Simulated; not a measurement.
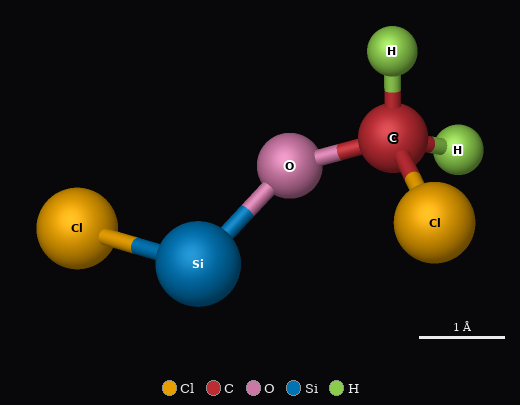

The structure (ball-and-stick view, seen at a tilt).

Single-point calculation of CH$_{2}$Cl$_{2}$OSi

CH$_{2}$Cl$_{2}$OSi, multiplicity 5, computed with UKS PBE0-d3bjatm/cc-pVDZ.

Some settings of this run were made unusual or wrong on purpose. The geometry comes from this level: PBE0-D4/def2-TZVP.

The input:
```yaml
crystal:
  periodic: [false, false, false]
  atoms:
    - {symbol: Cl, position_ang: [-0.396667, -1.946301, 0.821731]}
    - {symbol: C, position_ang: [0.649045, -0.510839, 0.534922]}
    - {symbol: O, position_ang: [0.057238, 0.462704, -0.230492]}
    - {symbol: Si, position_ang: [-1.449678, 0.524264, -0.924546]}
    - {symbol: Cl, position_ang: [-1.231925, 2.405270, -1.805664]}
    - {symbol: H, position_ang: [0.891094, -0.116157, 1.521033]}
    - {symbol: H, position_ang: [1.542195, -0.886942, 0.037317]}
basis:
  gaussian: {orbitals: cc-pVDZ}
magnetization: {spin_polarized: true, initial_magnetization: 4}
hamiltonian: {xc: {name: PBE0}, dispersion: d3bjatm}
output: {forces: true}
```

Command:
```bash
dft run in.yaml --threads 2 --pin off --events-out ev --progress --plain --max-ram 4352MiB
```

Log:
```
Functional definition: PBE0
  name "PBE0"
  cite "Adamo & Barone, J. Chem. Phys. 110, 6158 (1999) doi:10.1063/1.478522"
  cite "Perdew, Burke & Ernzerhof, Phys. Rev. Lett. 77, 3865 (1996) doi:10.1103/PhysRevLett.77.3865"
  parent pbe
  parameter a = 0.25
  parameter kappa = 0.804
  parameter beta = 0.06672455060314922
  exchange = (1 - a)*pbe_x(kappa = kappa, mu = beta*pi^2/3) + a*exact_x
  correlation = pbe_c(beta = beta)
918 factors; integrals over basis functions are off by at most 1.2e-3 eV
mean field evaluation 1: about -36011.5503 eV, gradient 3.3e1 eV
mean field evaluation 2: about -35981.0873 eV, gradient 8.5e1 eV
mean field evaluation 4: about -36016.4330 eV, gradient 6.3e0 eV
mean field evaluation 8: about -36016.8768 eV, gradient 1.1e0 eV
mean field evaluation 16: about -36016.8876 eV, gradient 3.0e-2 eV
mean field evaluation 32: about -36016.8876 eV, gradient 1.6e-5 eV
mean field -36016.88756594 eV, -1323.5962049252 hartree, gradient 1.6e-5 eV, S^2 6.005933; 6 other end points of the search recorded, 0 dependent functions left out
the calculation of the forces begins
reference -36016.88759179 eV, -1323.5962058751 hartree; 34, 30 occupied and 58, 62 virtual orbitals, 918 factors
Total energy: -36017.06222280 eV, -1323.6026234462 hartree
Atom 0 at    -0.396667    -1.946301     0.821731 Å, force    -3.523858    -4.889536     0.993295 eV/Å
Atom 1 at     0.649045    -0.510839     0.534922 Å, force     1.397604     5.196099    -2.084967 eV/Å
Atom 2 at     0.057238     0.462704    -0.230492 Å, force     2.943859    -0.741717     1.678127 eV/Å
Atom 3 at    -1.449678     0.524264    -0.924546 Å, force    -2.271481    -0.083005    -0.954662 eV/Å
Atom 4 at    -1.231925     2.405270    -1.805664 Å, force    -0.216171     0.433733    -0.320325 eV/Å
Atom 5 at     0.891094    -0.116157     1.521033 Å, force     0.598589     0.322153     0.883025 eV/Å
Atom 6 at     1.542195    -0.886942     0.037317 Å, force     1.071457    -0.237727    -0.194492 eV/Å
Dipole moment:     0.317052    -0.388703     0.341039 e Å
```

What the run reported:

```json
{"quantity": "outcome", "value": "converged"}
{"quantity": "total energy", "value": "−36017.0622 eV"}
{"quantity": "mean-field energy", "value": "−36016.8876 eV"}
{"quantity": "dispersion energy", "value": "−0.1746 eV"}
{"quantity": "⟨S²⟩", "value": "6.006"}
{"quantity": "SCF solution under orbital rotations", "value": "stable"}
{"quantity": "largest force (length of the vector)", "value": "6.108 eV/Å"}
{"quantity": "dipole moment", "value": "2.91 D"}
{"quantity": "hardware", "value": "2 threads of Arm Neoverse V1, 23 GiB of memory available, shared host"}
{"quantity": "wall time", "value": "8 s (CPU time 15 s)"}
{"quantity": "peak memory", "value": "0.43 GiB"}
```

What went wrong:

The input was spoiled on purpose: spin. The run converged all the same; its numbers are those of the faulty input and shouldn't be used.
